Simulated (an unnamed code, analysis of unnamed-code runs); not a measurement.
# AlN (P6_3mc): V_Al-O_N, q = −1, part 2 of 2

Wanted: the geometry of V_Al-O_N at charge −1 in AlN (P6_3mc), and the states that it brings. We take a cell of 96 host atoms with 1 site emptied and 1 O put on a site of the host.

unnamed code; plane-wave PAW DFT, PBEsol; relaxation and single points of a defect supercell at fixed charge in a uniform background.

So far: The starting structure; Relaxation, PBEsol.

**2. Relaxation, PBEsol (continued)**

Level of this step: plane-wave PAW DFT, PBEsol; relaxation of all atoms of a defect supercell at fixed charge in a uniform background (unnamed code).

Relaxation path:

| step | energy less that of the first step (eV) | largest force component (eV/Å) |
| --- | --- | --- |
| 1 | 0.0000 | 2.4688 |
| 2 | -2.8816 | 1.2687 |
| 3 | -3.9592 | 0.2486 |
| 4 | -3.9476 | 0.3223 |
| 5 | -3.9804 | 0.0434 |
| 6 | -3.9810 | 0.0207 |
| 7 | -3.9811 | 0.0159 |
| 8 | -3.9811 | 0.0057 |

Relaxation step 4 was tried and not accepted.

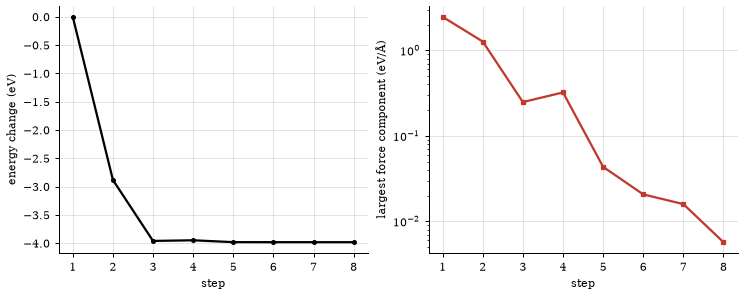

Energy and largest force along the relaxation.

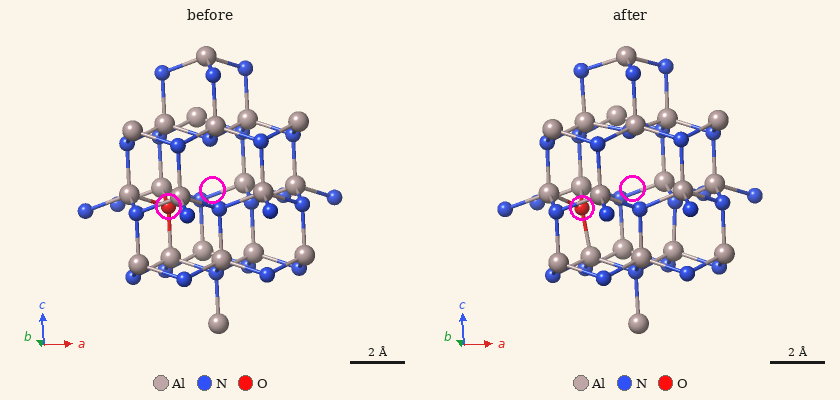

Before and after: the atoms that start within 5 Å of the centre. O81, which moves most, is ringed if it is among them. A ring with no atom in it marks the empty centre.

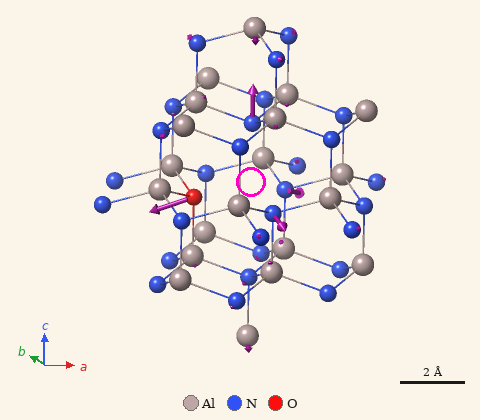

Displacements in the relaxation from the typed sites near the centre, exaggerated, the mean shift taken out; the longest in the cell stands for 0.28 Å. A ring marks the centre wherever it is empty.

The atoms that moved most (Å, from the sites as typed, ahead of the random displacement, the mean shift of all atoms taken out):

| atom | dx | dy | dz | length |
| --- | --- | --- | --- | --- |
| O81 | -0.228 | -0.132 | -0.105 | 0.283 |
| N91 | -0.001 | 0.000 | 0.231 | 0.231 |
| N83 | 0.000 | 0.179 | -0.059 | 0.188 |
| N82 | 0.155 | -0.089 | -0.059 | 0.188 |
| Al88 | 0.005 | 0.003 | -0.059 | 0.059 |
| N93 | -0.028 | -0.016 | 0.025 | 0.042 |
| N95 | 0.002 | 0.029 | 0.007 | 0.030 |
| N94 | 0.027 | -0.013 | 0.007 | 0.030 |

The largest force component ends at 0.0057 eV/Å, within the tolerance of 0.01 eV/Å. The energy fell by 3.98 eV, counted from the randomly displaced start.

The atoms nearest to the centre after the run:

| atom | distance (Å) |
| --- | --- |
| N83 | 2.077 |
| N82 | 2.084 |
| N91 | 2.134 |
| O81 | 2.173 |
| Al86 | 3.049 |
| Al75 | 3.052 |
| Al85 | 3.053 |
| Al74 | 3.056 |
| Al84 | 3.071 |
| Al73 | 3.085 |
| Al54 | 3.097 |
| Al28 | 3.100 |
| N79 | 3.100 |
| Al77 | 3.104 |
| Al52 | 3.106 |

**3. Single point on the relaxed structure**

This run also reports how far each state near the gap is spread, and the spin density at the nuclei.

The input, qm1_M1.point/input.yaml:

```yaml
crystal:
  checkpoint: "../qm1_M1.relax_smeared.run"
  host: checkpoint
total_charge: -1
basis:
  ecutwfc: 420
  xc_grid: 2
hamiltonian:
  xc: pbesol
kpoints:
  mp_grid: { grid: [1, 1, 1] }
magnetization:
  spin_polarized: true
  initial_magnetization: 1
  spin_locking: { lock_magnetization: hard }
scf:
  occupations: { method: fermi_dirac, width: 0.01 }
  max_iter: 60
output:
  forces: true
  eigenvalues: true
  charged_corrections:
    epsilon: [4.5, 4.5, 4.73]
    static_epsilon: [8.21, 8.21, 9.77]
    defect_position: [0.666667, 0.666667, 0.4985]
  eigenstates: { localisation: true }
  populations: true
  efg: {}
  band_densities: [{ bands: [v1, v1] }, { bands: [c1, c1] }]
  write_density: true
  write_potential: true
  volumetric_format: npy
checkpoint:
  read: "../qm1_M1.relax_smeared.run"
  write: "../qm1_M1.point.run"
  compress: false
  write_wavefunctions: false
  write_every: 100000
```

On the command line:

```bash
$ dft run input.yaml --threads 4 --pin off --max-ram 7536MiB --backend cpu --events-out ev --progress --plain --runs-dir out
```

Numbers of over 12 decimals in the logs are rounded to 6 here.

Output:

```text
[...]
Warning: at least one further symmetry operation maps every atom of the structure, as the run holds it, onto an atom to within 2.07e-5 (fractional), and is not used: no operation is sought that the atoms, as the run holds them, miss by more than 2.00e-5, [...]
crystal.checkpoint: the structure is that of <dir>, a `relax` run, at its step 8: its result, under pbesol at a charge of -1 e; 95 atoms read, 0 with a starting moment; crystal.structure_sha256 for this input is
[...]
Crystal: 95 atoms, lattice volume = 1004.303 Å³
Basis set: ecut = 420 eV, 19593 PW (Γ), exchange–correlation on 150×150×144 points (8 copies of the dense FFT grid, shifted against one another)
Bands: 287, of which v1, the nominal top of the filled ones, is band 192 counted from 1 (191 counted from 0)
Symmetry: 1 space group operations
[...]
k-points: 1
[...]
Stability of the state it starts from, as read at its close in the collinear treatment: not read negative (Ritz values of 1 − χ₀K, real part plus size of imaginary part, from 0.76 to 0.94, by its mixing steps under no symmetry); [...]
Starting moments: Σ|m| = 1 μB on 95 of 95 sites; this step starts from the density that it was given
[...]
SCF iter   1: F=—  HF=-43128.412808 eV  |F-HF|=—  |Δ(HF+E_count)|=         —  Δρ=4.65e-7 (↑6.46e-8 ↓4.65e-7)  dr2=5.17e-9  dr2_m=5.00e-10  M=1.000 μB ∫|m|=1.079 μB  β_m=0.30  ethr=4.31e-12  ⟨swp⟩=3.0  Hψ=1340  notcnv=0
[...]
spin=Collinear: Kerker preconditioning applied to the charge; magnetization (m = ρ↑ − ρ↓) channel mixes plain (no charge-response kernel on spin).
SCF iter   2: F=—  HF=-43128.412808 eV  |F-HF|=—  |Δ(HF+E_count)|=  3.49e-10  Δρ=1.21e-6 (↑9.05e-8 ↓1.21e-6)  dr2=2.85e-8  dr2_m=3.10e-9  M=1.000 μB ∫|m|=1.079 μB  β_m=0.19  ethr=1.35e-12  ⟨swp⟩=5.5  Hψ=2030  notcnv=0  recentre
SCF iter   3: F=-43128.412808 eV  HF=-43128.412808 eV  |F-HF|=7.35e-10  |Δ(HF+E_count)|=  4.66e-10  Δρ=7.43e-8 (↑5.87e-8 ↓7.43e-8)  dr2=8.97e-10  dr2_m=9.79e-12  M=1.000 μB ∫|m|=1.079 μB  ethr=1.35e-12  ⟨swp⟩=5.5  Hψ=2028  notcnv=0
SCF 1 converged in 3 iterations: F = -43128.412808 eV  dr2 = 8.97e-10
[...]
SCF converged after 3 iterations
[...]
Magnetization: 1.0000 μB (192.0000 up, 191.0000 down)
Absolute magnetization: 1.0814 μB (∫|ρ↑−ρ↓|, with the PAW one-centre terms)
[...]
Per-site moments (μB) at R_I (Å): [(-1.9030997455807853e-5, 0.778849), (2.1407619448006691e-7, 0.778807), (1.7495963285835607e-5, 0.776489), [... 92 left out ...]
Free energy (F): -43128.412808 eV
[...]
Internal energy: -43128.398996 eV  (E = F + TS)
E sigma→0 (E₀):  -43128.405902 eV
Entropy (-TS):   -0.013812 eV (-0.145 meV/atom)
Fermi energy:    7.833284 (↑ 9.158073, ↓ 7.833284) eV
[...]
--- Forces (eV/Å), atoms counted from 1 ---
  atom   1  Al     0.00009861    -0.00027606     0.00030144
  atom   2  Al    -0.00008109    -0.00025091    -0.00009162
  [... 70 atoms left out ...]
  atom  73  Al    -0.00077905    -0.00039473     0.00459151
  atom  74  Al    -0.00004167     0.00059923     0.00138042
  atom  75  Al     0.00002776     0.00032905     0.00304796
  [... 5 atoms left out ...]
  atom  81  O     -0.00139073    -0.00064920    -0.00157555
  atom  82  N      0.00180167    -0.00141113    -0.00067895
  atom  83  N     -0.00034100     0.00248814    -0.00147215
  atom  84  Al    -0.00466630    -0.00312366     0.00017698
  atom  85  Al     0.00471649    -0.00325965    -0.00006050
  atom  86  Al    -0.00016319     0.00563599     0.00025938
  [... 4 atoms left out ...]
  atom  91  N      0.00037239     0.00008447    -0.00050259
  [... 4 atoms left out ...]
  max |Σ_I F_I| component: 2.04e-4 eV/Å
--- PAW observables at the nuclei: V_zz in 10²¹ V/m², potentials from the cell's mean, atoms counted from 1 ---
  [... 144 lines on atoms farther from the defect left out ...]
  atom  73  Al V_zz =    +2.463122   η = 0.3876   by run symmetry: allowed
            electrostatic potential = -1230.660765 V   contact ρ = 10039.861702 e/Å³   contact ρ_s (e/Å³): all electrons +0.000163, valence +0.000137
  atom  74  Al V_zz =    -1.421521   η = 0.2491   by run symmetry: allowed
[...]
atom  75  Al V_zz =    -1.418993   η = 0.2494   by run symmetry: allowed
[...]
atom  81  O  V_zz =    -5.850169   η = 0.0277   by run symmetry: allowed
[...]
atom  82  N  V_zz =    +2.544779   η = 0.2137   by run symmetry: allowed
[...]
atom  83  N  V_zz =    +2.555387   η = 0.2128   by run symmetry: allowed
[...]
atom  84  Al V_zz =    -2.049711   η = 0.2776   by run symmetry: allowed
[...]
atom  85  Al V_zz =    -2.126449   η = 0.6933   by run symmetry: allowed
[...]
atom  86  Al V_zz =    -2.126828   η = 0.6934   by run symmetry: allowed
[...]
atom  91  N  V_zz =    +1.988583   η = 0.0145   by run symmetry: allowed
[...]
F Makov-Payne    = n/a  (the rows are of the electrons' constant alone; dft place-levels tells what screens the charge)
[...]
--- Band table (eV) ---
[...]
--- Löwdin populations: 95 sites ---
  site symbol       q [e]    m [muB]
     0     Al      1.9288    -0.0006
     1     Al      1.9293    -0.0005
  [... 70 atoms left out ...]
    72     Al      1.8616    -0.0004
    73     Al      1.9326    -0.0036
    74     Al      1.9326    -0.0036
  [... 5 atoms left out ...]
    80      O      6.7943    -0.0000
    81      N      5.9280     0.3062
    82      N      5.9276     0.3070
    83     Al      1.9308    -0.0032
    84     Al      1.9242    -0.0056
    85     Al      1.9242    -0.0056
  [... 4 atoms left out ...]
    90      N      5.9506     0.2480
  [... 4 atoms left out ...]
  spilling = 0.008299 (of n_electrons = 383.000000)
--- Band densities, each state counted as filled ---
  window                                       electrons  max residual (eV)  cut levels
  bands: [v1, v1]                    1.000000 + 1.000000             7.4e-9           0
  bands: [c1, c1]                    1.000000 + 1.000000             6.8e-7           0
```

The job ended after 24 s (4 threads of Arm Neoverse V1, shared host; peak memory 1.8 GiB; 92 s of CPU time).

From eigenstates.tsv, first k-point; energies on the run's zero. The participation number counts the atoms that a state is spread over, of 95; bands count from 0.

| spin | band | energy (eV) | occupation | participation | largest share on | share |
| --- | --- | --- | --- | --- | --- | --- |
| down | 186 | 6.593 | 1.00 | 49.1 | N91 | 0.05 |
| down | 187 | 6.630 | 1.00 | 48.0 | N82 | 0.05 |
| down | 188 | 6.781 | 1.00 | 52.1 | N82 | 0.04 |
| down | 189 | 7.147 | 1.00 | 8.7 | N91 | 0.19 |
| down | 190 | 7.832 | 0.54 | 4.6 | N91 | 0.42 |
| down | 191 | 7.835 | 0.46 | 4.0 | N83 | 0.36 |
| down | 192 | 10.940 | 0.00 | 92.3 | O81 | 0.02 |
| down | 193 | 11.783 | 0.00 | 82.8 | Al5 | 0.02 |
| down | 194 | 11.803 | 0.00 | 84.8 | Al29 | 0.02 |
| down | 195 | 12.006 | 0.00 | 74.4 | Al1 | 0.02 |
| down | 196 | 12.048 | 0.00 | 71.0 | Al3 | 0.02 |
| up | 186 | 6.563 | 1.00 | 53.0 | N91 | 0.04 |
| up | 187 | 6.581 | 1.00 | 45.7 | N83 | 0.06 |
| up | 188 | 6.739 | 1.00 | 43.6 | N91 | 0.08 |
| up | 189 | 6.812 | 1.00 | 12.6 | N83 | 0.18 |
| up | 190 | 7.299 | 1.00 | 4.3 | N83 | 0.34 |
| up | 191 | 7.385 | 1.00 | 4.5 | N91 | 0.44 |
| up | 192 | 10.931 | 0.00 | 92.4 | O81 | 0.02 |
| up | 193 | 11.781 | 0.00 | 82.7 | Al5 | 0.02 |
| up | 194 | 11.800 | 0.00 | 84.8 | Al29 | 0.02 |
| up | 195 | 12.002 | 0.00 | 74.6 | Al1 | 0.02 |
| up | 196 | 12.041 | 0.00 | 71.4 | Al26 | 0.02 |

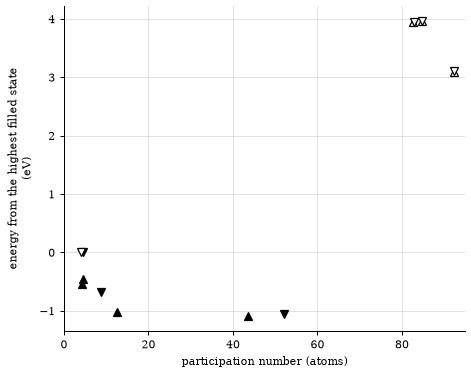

States next to the filling edge at the first k-point: energy against spread. Filled marks are occupied, open marks empty; triangles up and down are the spins.

Löwdin populations of the atoms near the centre, and their excess over far atoms of the same element, which can also hold differences between inequivalent host sites (the log counts sites from 0):

| atom | distance from the centre (Å) | electrons | excess |
| --- | --- | --- | --- |
| N83 | 2.08 | 5.928 | -0.088 |
| N82 | 2.08 | 5.928 | -0.088 |
| N91 | 2.13 | 5.951 | -0.065 |
| O81 | 2.17 | 6.794 | - |
| Al86 | 3.05 | 1.924 | -0.006 |
| Al75 | 3.05 | 1.933 | 0.002 |
| Al85 | 3.05 | 1.924 | -0.006 |
| Al74 | 3.06 | 1.933 | 0.002 |

The largest moments in the atoms' spheres: N83 0.20, N82 0.20, N91 0.16, N10 0.02, N58 0.02, N94 0.01 μB.

Contact couplings A = (2/3) μ0 ge μB gN μN ρs / (2S h), for each element's most abundant magnetic isotope:

| atom | isotope | distance from the centre (Å) | contact spin density (e/Å³) | A (MHz) |
| --- | --- | --- | --- | --- |
| Al28 | 27Al | 3.10 | -0.0623 | -10.8 |
| Al77 | 27Al | 3.10 | -0.0621 | -10.7 |
| N83 | 14N | 2.08 | 0.221 | 10.6 |
| N82 | 14N | 2.08 | 0.221 | 10.6 |
| Al86 | 27Al | 3.05 | -0.0477 | -8.2 |
| Al85 | 27Al | 3.05 | -0.0477 | -8.2 |
| Al84 | 27Al | 3.07 | -0.0469 | -8.1 |
| Al75 | 27Al | 3.05 | -0.0443 | -7.6 |
| Al74 | 27Al | 3.06 | -0.0442 | -7.6 |
| Al54 | 27Al | 3.10 | -0.0436 | -7.5 |

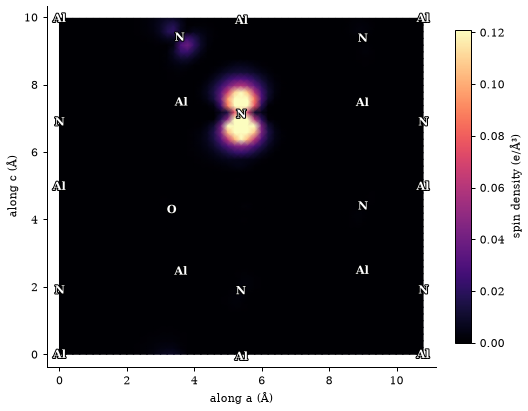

Spin density in the ac plane at fractional y = 0.667, through the centre, with atoms of Al and N and O within 0.45 Å of it.

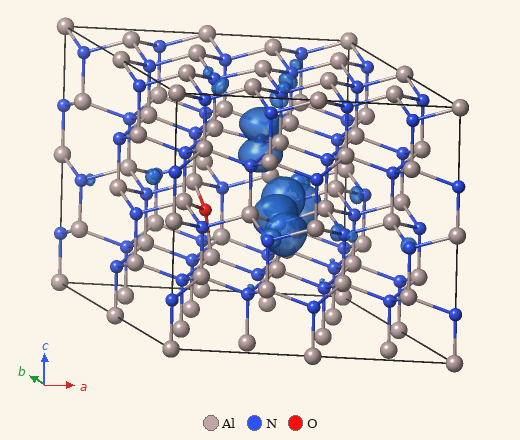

Surface of spin density = 0.013 e/Å³, which holds about 70 % of the integral of its size.

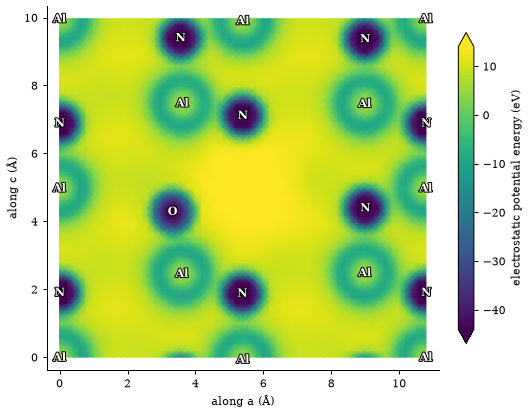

Electrostatic potential energy in the ac plane at fractional y = 0.667, through the centre, with atoms of Al and N and O within 0.45 Å of it. With pseudopotentials it is smooth inside the atoms' cores, unlike the true potential.

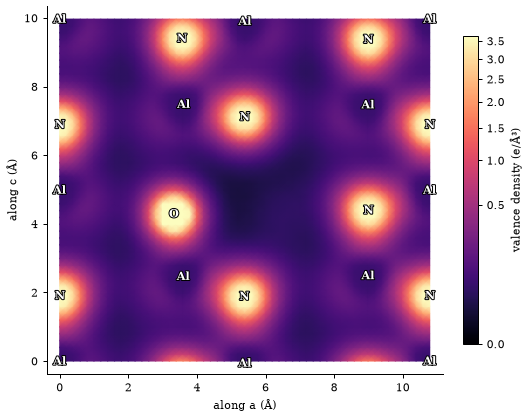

Valence density in the ac plane at fractional y = 0.667, through the centre, with atoms of Al and N and O within 0.45 Å of it. It is the smooth field of the valence electrons, not physical close to the nuclei. The colour scale is stretched toward low values.

From the caveats of place-levels on the PBEsol run of this state at the zone centre alone, each cut to its opening words:

- charge −1 (1 μB): it parts from the run at its places by a charge that spreads by about 2.1 Å along one vector (1.6 Å or more is wide), by the spins about the atoms, where the [...]
- charge −1 (1 μB): its only k-point is the zone centre, where a defect's energies can be off by tenths of an eV or more

**4. Summary of results**

```yaml
charge: −1
total_moment: 1.00 μB, locked in the input
energy_gained_in_the_first_finished_relaxation_of_this_state_as_set_up: 3.98 eV, from the randomly displaced start
largest_displacement_from_the_ideal_sites: 0.28 Å
atoms_nearest_to_the_centre: N 2.08, N 2.08, N 2.13, O 2.17, Al 3.05, Al 3.05, Al 3.05, Al 3.06, Al 3.07, Al 3.08, Al 3.10, Al 3.10, N 3.10, Al 3.10 Å
states_at_the_filling_edge: filled in part
largest_moment_in_an_atom_s_sphere: 0.20 μB on N83; 1 other comes within a tenth of that
```

**Reading.** At charge −1 the cell relaxes by 3.98 eV from its start (a figure that depends in part on that start) in its first finished relaxation; after the last one (PBEsol) atoms stand up to 0.28 Å from the ideal sites. place-levels (PBEsol) holds charge −1 at 1 μB. The energy fell by 3.981 eV from the randomly displaced start; against the sites as typed, O81 ends farthest off, by 0.28 Å, once the mean shift is taken out. Against a neutral run at the same places, place-levels reads the difference in charge as wide (2.09 Å where it is widest against the cell, wide from 1.62 Å); the carrier so read can be that of either run. Under PBEsol at the zone centre alone, some levels at the filling edge are filled in part, under a smearing of 0.01 eV. Limits: sampling at the zone centre alone can move energies of charged and open-shell states by tenths of an eV or more in cells of this size; PBEsol makes the gap too small and tends to spread out bound carriers.

[Logs are printed without paths, hosts, clocks, repeated set-up lines and the standing remarks that a program may print on its own settings, such as how far it seeks lower states.]

[Hosts, paths, dates, database ids (printed as entryN), source tags and the programs' standing remarks are cut or masked in the printed files.]

[A defect's name tells the site on which it was built; relaxed atoms can leave that site.]

[For some hosts the program warned that the k-mesh of the response run may be too coarse for force constants and the static dielectric constant; such warnings are not shown here.]
